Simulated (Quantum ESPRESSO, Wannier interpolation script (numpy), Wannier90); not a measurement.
# MnAu: anomalous Hall and Nernst conductivities from Wannier functions, part 3 of 3

Aim: the intrinsic anomalous Hall and Nernst conductivities of MnAu, and how far they are converged.

Quantum ESPRESSO and Wannier90; PBE, plane waves, spinors with spin–orbit coupling; Wannier interpolation.

So far. Step 2 (SCF on spinors): The run ends ferromagnetic, in the typed pattern.

## (9) Interpolation on dense meshes

Level of this step: Wannier interpolation of PBE plane-wave DFT on spinors with spin-orbit coupling, PseudoDojo norm-conserving fully relativistic potentials; rigid bands, intrinsic parts; majority spin along the axis (Wannier interpolation script (numpy)).

Now the model is summed over the zone. Several meshes show the convergence; the finer ones use the symmetry of the state to skip equivalent points.

A script takes Wannier90's subspace and gauge as they are, with no iterations of its own, and reads the exact spin matrices. Pairs of states closer than 0.02 eV are damped in the spin and orbital sums (the key broadening serves the optics alone). Meshes are rounded to multiples of the Wannier mesh, and the results are averaged over the point group, which imposes its zeros and equalities. Vectors are given as (σ_yz, σ_zx, σ_xy). The axis is that of the majority spin, which the programs print as a positive magnetization (up less down electrons); the magnetic moment of electrons points against their spin, so papers that count along it give the other sign.

Contents of berry.in:

```
seed = w
model = wannier90
reduce_mesh = true
fermi_energy = 17.10309
temperature = 300
threads = 4
electrons = 18
moments = 4.003 -0.000 -0.000  0.089 -0.000 -0.000
meshes = 24 24 24  52 52 52  76 76 76
outer_window = 7.77 55.31
frozen_window = 7.77 20.1
broadening = 0.1
plane = -0.5 -0.5 -0.0  1 0 0  0 1 0
plane_points = 61
node_window = 0.2
node_mesh = 14
```

The run is started by

```console
python berry.py berry.in
```

The log of the run:

```text
Wannier interpolation of Berry-phase quantities

 bands 74, functions 36, k-points 64 (4 4 4), neighbours 6
 states in the outer window: 64 to 73; frozen: 20 to 25
 subspace: Omega_I = 25.3791 A^2 [...]; least singular value of the projections 2.06e-01; [...]; share on the trial orbitals 0.9903
 total spread 44.1570 A^2
   n      centre (A)                     spread (A^2)
   1    1.5944    1.5944    1.6549     1.8313
   2    1.5944    1.5944    1.6549     1.8313
   3    1.5944    1.5944    1.6549     1.8927
   4    1.5944    1.5944    1.6549     1.8927
   5    1.5944    1.5944    1.6549     1.8524
   6    1.5944    1.5944    1.6549     1.8524
[...]
sums are averaged over 8 operations of the point group (4 with time reversal)
 Fermi level of the model for 18 electrons at 300 K: 17.1232 eV (+20 meV from the typed one)
 model ready after 10 s

 anomalous Hall conductivity at the Fermi level (S/cm)
   mesh            T = 0: yz          zx          xy    |  T: yz          zx          xy       seconds   points summed
   24   24   24       -240.1         0.0         0.0  |      -220.0         0.0         0.0       8.9     13824
   52   52   52       -156.6         0.0         0.0  |      -205.3         0.0         0.0      13.7     21952
   76   76   76       -206.1         0.0         0.0  |      -222.7         0.0         0.0      39.4     64000
 mesh 24 24 24: spin Hall z:xy x:yz y:zx    -121.6     113.0      97.3; orbital     700.7     776.5     672.3; Nernst  -2.067   0.000   0.000
 mesh 52 52 52: spin Hall z:xy x:yz y:zx    -166.5     144.3     157.0; orbital     813.1     796.3     724.1; Nernst  -1.013   0.000   0.000
 mesh 76 76 76: spin Hall z:xy x:yz y:zx    -147.9     142.2     169.8; orbital     800.1     787.3     720.1; Nernst  -1.171   0.000   0.000
 largest part removed by the averaging on the shifted mesh 24 24 24 (noise of model and mesh): ahc 1, shc 31, ohc 11

 at the Fermi level, T = 300 K: states below 18.000, density of states 1.035 /eV a cell
 anomalous Nernst conductivity yz zx xy (A/(m K)):    -1.171     0.000     0.000
 plasma energies xx yy zz (eV):    6.698    6.681    6.662
 spin moment of the model (muB):    4.180    0.000    0.000
 orbital moment about the atoms (muB):   0.0391   0.0000   0.0000
 spin Hall conductivity ((hbar/e) S/cm); rows current, columns field
   x         0.0        0.0        0.0
             0.0        0.0      142.2
             0.0     -139.7        0.0
   y         0.0        0.0      171.0
             0.0        0.0        0.0
           169.8        0.0        0.0
   z         0.0     -147.9        0.0
          -201.2        0.0        0.0
             0.0        0.0        0.0
 orbital (atom-centred) Hall conductivity ((hbar/e) S/cm); rows current, columns field
   x         0.0        0.0        0.0
             0.0        0.0      787.3
             0.0     -663.7        0.0
   y         0.0        0.0     -709.6
             0.0        0.0        0.0
           720.1        0.0        0.0
   z         0.0      800.1        0.0
          -860.6        0.0        0.0
             0.0        0.0        0.0
[...]
curvature map on 61 x 61 points: largest |Omega| x y z (A^2)       42.5       34.5        0.0

 touching points of neighbouring bands within 0.2 eV: 21 found (4 s; the search isn't exhaustive)
    k (fractional)              lower band  E-EF (eV)  Chern number
   0.2738   0.3829   0.3648       18      -0.100 line or unresolved
   0.0000  -0.4210   0.3800       19      -0.018 line or unresolved
   0.2738  -0.3829   0.3648       18      -0.100 line or unresolved
   0.3500   0.3350   0.3448       18      -0.067 line or unresolved
  -0.2738   0.3829   0.3648       18      -0.100 line or unresolved
  -0.2738  -0.3829  -0.3648       18      -0.100 line or unresolved
   0.0000  -0.4139  -0.3457       19       0.164 line or unresolved
   0.0000   0.3747  -0.4012       19       0.153 line or unresolved
   0.2738   0.3829  -0.3648       18      -0.100 line or unresolved
  -0.3500  -0.3350  -0.3448       18      -0.067 line or unresolved
   0.5000   0.1627   0.3518       18      -0.055 line or unresolved
   0.3500   0.3350  -0.3448       18      -0.067 line or unresolved
  -0.3500   0.3350   0.3448       18      -0.067 line or unresolved
  -0.5000  -0.2532  -0.2806       18       0.140 line or unresolved
  -0.5000  -0.2228   0.3056       18       0.098 line or unresolved
   0.3500  -0.3350   0.3448       18      -0.067 line or unresolved
   0.5000   0.2457   0.2870       18       0.131 line or unresolved
   0.0000   0.4206  -0.3969       19      -0.093 line or unresolved
   0.0000   0.4086   0.4073       19      -0.069 line or unresolved
  -0.5000   0.3623   0.1677       18       0.086 line or unresolved
  -0.5000  -0.3236  -0.2126       18       0.157 line or unresolved

 done after 79 s
```

Elapsed: 79 s, on 4 threads of Intel Xeon Platinum 8375C at 2.90GHz (Ice Lake), shared host; peak memory 0.36 GiB; 4.8 min of CPU time.

Counting electrons on the dense mesh moves the Fermi energy by +20 meV from the typed one; the mesh and smearing of the self-consistent run and the miss of the model all enter. All sums of the script use the moved value.

The model follows the run's bands within 1.5 eV of the Fermi energy to 15 meV r.m.s. and 84 meV at worst, inside the 50 and 400 meV that were set as limits.

On the meshes from coarse to fine the Hall conductivity along the spin axis at 300 K reads -220, -205 and -223 S/cm. The last step changes it by about 8 %.

On the meshes from coarse to fine the spin Hall component x:yz at 300 K reads 113, 144 and 142 (hbar/e) S/cm. The last step changes it by about 1 %.

T = 300 K, mesh [76, 76, 76]. Anomalous Hall conductivity, yz against shift of the Fermi energy, zero at the neutral filling:

```csv
shift of the Fermi energy (eV),"anomalous Hall conductivity, yz (S/cm)"
-1.4,303
-1.2,210
-1.0,108
-0.8,-154
-0.6,-332
-0.4,-486
-0.2,-389
0.0,-223
0.2,-56.2
0.4,-221
0.6,-197
0.8,-389
1.0,7.6
1.2,142
1.4,236
```

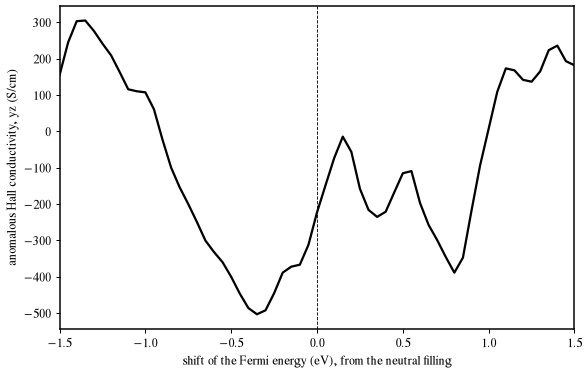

Anomalous Hall conductivity, yz against shift of the Fermi energy.

T = 300 K, mesh [76, 76, 76]. Table of spin Hall conductivity, x:yz by shift of the Fermi energy, zero at the neutral filling:

```csv
shift of the Fermi energy (eV),"spin Hall conductivity, x:yz ((hbar/e) S/cm)"
-1.50,425
-1.25,398
-1.00,417
-0.75,342
-0.50,198
-0.25,101
0.00,142
0.25,248
0.50,272
0.75,40.8
1.00,-42.3
1.25,-23.5
1.50,-6.1
```

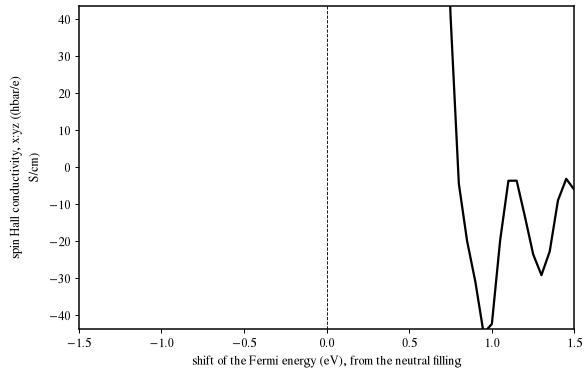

Spin Hall conductivity, x:yz, plotted against shift of the Fermi energy. Below 1 eV the curve runs off the scale.

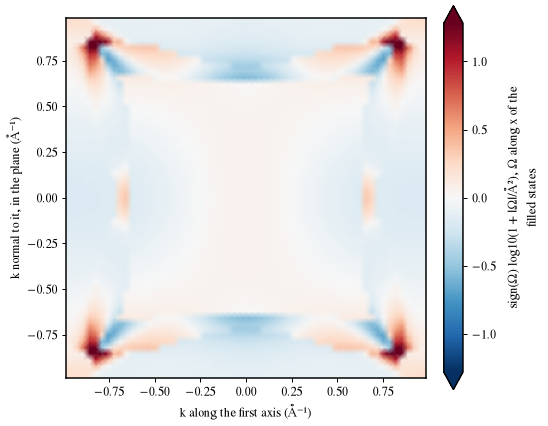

Sign(Ω) log10(1 + |Ω|/Å²), Ω along x of the filled states over k along [1.0, 0.0, 0.0] and k along [0.0, 1.0, 0.0].

Touching points found near the Fermi energy:

```csv
k1,k2,k3,lower band of the model,E - EF (eV),Chern number (0: line or unresolved)
0.2738,0.3829,0.3648,18,-0.1,0
0,-0.421,0.38,19,-0.018,0
0.2738,-0.3829,0.3648,18,-0.1,0
0.35,0.335,0.3448,18,-0.067,0
-0.2738,0.3829,0.3648,18,-0.1,0
-0.2738,-0.3829,-0.3648,18,-0.1,0
0,-0.4139,-0.3457,19,0.164,0
0,0.3747,-0.4012,19,0.153,0
0.2738,0.3829,-0.3648,18,-0.1,0
-0.35,-0.335,-0.3448,18,-0.067,0
0.5,0.1627,0.3518,18,-0.055,0
0.35,0.335,-0.3448,18,-0.067,0
-0.35,0.335,0.3448,18,-0.067,0
-0.5,-0.2532,-0.2806,18,0.14,0
-0.5,-0.2228,0.3056,18,0.098,0
0.35,-0.335,0.3448,18,-0.067,0
0.5,0.2457,0.287,18,0.131,0
0,0.4206,-0.3969,19,-0.093,0
0,0.4086,0.4073,19,-0.069,0
-0.5,0.3623,0.1677,18,0.086,0
-0.5,-0.3236,-0.2126,18,0.157,0
```

Lorentzian half width 0.1 eV; sound only where both levels lie in the frozen window. Interband conductivity against photon energy:

```csv
photon energy (eV),Re xx (S/cm),Re yy (S/cm),Re zz (S/cm),Re yz (S/cm),Im yz (S/cm)
0.00,3227,3001,2747,-195,0
1.00,1377,1473,1508,82,-100
2.00,1858,1881,1944,-45,-78
3.00,3076,3045,3003,61,-25
4.00,3848,4016,3896,110,-221
5.00,6448,6502,6807,-99,95
6.00,4140,4125,4353,-464,-81
```

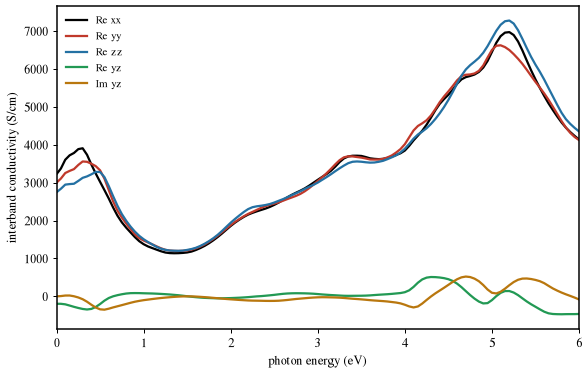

Interband conductivity, plotted against photon energy.

## (10) Spin Hall conductivity by postw90

postw90 gives one component by its own formula, as a check of size and sign.

Contents of w.win:

```
(the same file with)
berry = true
berry_task = shc
shc_method = qiao
berry_kmesh = 20 20 20
shc_alpha = 1
shc_beta = 2
shc_gamma = 3
kubo_adpt_smr = false
kubo_smr_fixed_en_width = 0.1
fermi_energy_min = 16.1031
fermi_energy_max = 18.1031
fermi_energy_step = 0.1
```

The run is started by

```console
OMP_NUM_THREADS=1 mpirun -n 4 postw90.x w > shc.out
```

The log of the run:

```text
[excerpt: banners, tables of k-points and intermediate centres left out]
                                    SYSTEM
                                    ------
                              Lattice Vectors (Ang)
                    a_1     3.188725   0.000000   0.000000
                    a_2     0.000000   3.188725   0.000000
                    a_3     0.000000   0.000000   3.309863
                   Unit Cell Volume:      33.65458  (Ang^3)
                        Reciprocal-Space Vectors (Ang^-1)
                    b_1     1.970438   0.000000   0.000000
                    b_2     0.000000   1.970438   0.000000
                    b_3     0.000000   0.000000   1.898322
 *----------------------------------------------------------------------------*
 |   Site       Fractional Coordinate          Cartesian Coordinate (Ang)     |
 +----------------------------------------------------------------------------+
 | mn   1   0.50000   0.50000   0.50000   |    1.59436   1.59436   1.65493    |
 | au   1   0.00000   0.00000   0.00000   |    0.00000   0.00000   0.00000    |
 *----------------------------------------------------------------------------*
 *-------------------------------- POSTW90 -----------------------------------*
 |  Number of Wannier Functions               :                36             |
 |  Number of electrons per state             :                 1             |
 |  Scissor shift applied to conduction bands :             0.000             |
 |  Number of valence bands                   :       not defined             |
 |  Fermi energy     :      21 steps from   16.103 to   18.103 eV             |
 |  Output verbosity (1=low, 5=high)          :                 1             |
 |  Timing Level (1=low, 5=high)              :                 1             |
[... cut ...]
 +----------------------------------------------------------------------------+
 | Completeness relation is fully satisfied [Eq. (B1), PRB 56, 12847 (1997)]  |
 +----------------------------------------------------------------------------+
 |                  b_k Vectors (Ang^-1) and Weights (Ang^2)                  |
 |                  ----------------------------------------                  |
 |            No.         b_k(x)      b_k(y)      b_k(z)        w_b           |
 |            ---        --------------------------------     --------        |
 +----------------------------------------------------------------------------+
 |                           b_k Directions (Ang^-1)                          |
 |                           -----------------------                          |
 |            No.           x           y           z                         |
 |            ---        --------------------------------                     |
 +----------------------------------------------------------------------------+
 Reading restart information from file w.chk :
 written on   at 22:34:09 ... done
 Reading overlaps from w.mmn in get_AA_R
 Reading spin matrices from w.spn in get_SS_R : Created
 Reading spin matrices from w.spn in get_SHC_R : Created
 Reading overlaps from w.mmn in get_SHC_R
 Properties calculated in module  b e r r y
   * Spin Hall Conductivity
     Qiao's SHC (Phys.Rev.B 98.214402)
     Fermi energy scan
 Calculation started
   k-points       wall      diff
 Interpolation grid: 20 20 20
 Using fixed smearing
       fixed smearing width    0.100 eV
 Output data files related to Spin Hall conductivity:
   * w-shc-fermiscan.dat
 All done: postw90 exiting
```

Hardware: 4 MPI ranks.

The component asked for, z:xy, has its spin off the axis of the moments.

T = 0 K, mesh [20, 20, 20]. The spin Hall conductivity, z:xy by shift of the Fermi energy, zero at the Fermi energy typed for the model:

```csv
shift of the Fermi energy (eV),"spin Hall conductivity, z:xy ((hbar/e) S/cm)"
-1.000,369
-0.900,237
-0.800,250
-0.700,190
-0.600,-6.7
-0.500,41.1
-0.400,-21.6
-0.300,43.3
-0.200,-89.2
-0.100,-304
0.000,-44.9
0.100,-117
0.200,-231
0.300,-161
0.400,-239
0.500,-30.6
0.600,-77.4
0.700,98.2
0.800,396
0.900,419
1.000,978
```

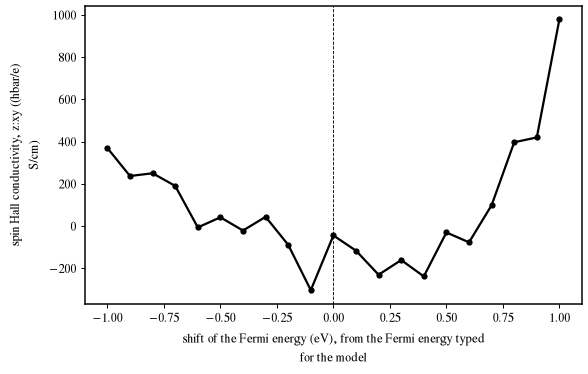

Spin Hall conductivity, z:xy, plotted against shift of the Fermi energy.

The scan is centred on the Fermi energy typed for the model. At zero temperature and on this coarse mesh it is a rough check: at zero shift it gives -44.9, and the dense sum at 300 K gave -148 for this component, at a Fermi energy moved by +20 meV. The two also damp close pairs of states differently (0.1 and 0.02 eV), which matters where spin–orbit splittings are that small.

## (11) By hand

The volume an atom is 16.83 Å³, and its cube root, d = 2.56 Å, serves as a length scale. One conductance quantum over that length gives (e²/h)/d = 3.874×10⁻⁵ S / 2.56×10⁻⁸ cm = 1513 S/cm. The computed -223 S/cm is -0.15 of that. For a sample with a resistivity of 50 μΩ cm (σ = 2×10⁴ S/cm, a value assumed for the example) the Hall angle would be -223/20000 = -1.1 %.

## (12) Summary of results

| Item | Value |
| --- | --- |
| state | ferromagnetic |
| anomalous Hall conductivity at 300 K (yz, zx, xy) | -223, 0, 0 S/cm |
| anomalous Nernst conductivity at 300 K | -1.2, 0, 0 A/(m K), in doubt |
| spin Hall conductivity x:yz (spin:current,field) at 300 K | 142 (hbar/e) S/cm |
| Wannier functions | 36, miss along the path 15 meV r.m.s. near the Fermi energy |

What this shows: At 300 K the intrinsic Hall conductivity along the spin axis is -223 S/cm. The spin Hall conductivity x:yz is 142 (hbar/e) S/cm. In doubt: the Nernst value (the coarsest mesh lies far off, so two meshes alone agree; not checked against a second model). A shift of the Fermi energy by ±0.1 eV moves the largest component between -367 and -73.4 S/cm, so doping, disorder or another functional can change it much. The curvature on the map reaches about 43 Å². In the results only the spin Hall component with the spin along the moments is given; where spin–orbit splittings are small, it also hangs on the damping of close pairs (0.02 eV here). Only the intrinsic part is computed; wherever there are carriers, scattering adds side-jump and skew parts of either sign. The typed magnetic state was kept; it was not shown to be the lowest, and a real sample may order otherwise. The cell comes from a database of computed structures and need not be a phase that has been made.

[Logs and program files are shortened in this print: banners, set-up blocks, solver, clock and traceback lines can be left out without a mark of their own.]

[Logs are printed without paths, hosts, clocks, repeated set-up lines and the standing remarks that a program may print on its own settings, such as how far it seeks lower states.]

[Hosts, paths, dates, database ids (printed as entryN), source tags and the programs' standing remarks are cut or masked in the printed files.]

[Where a cell is said to come from a database of computed structures, the database is the Materials Project.]

[Lattice constants of own cells that a recipe calls measured were typed without a cited source.]

[This study's Quantum ESPRESSO runs used version 7.5.]
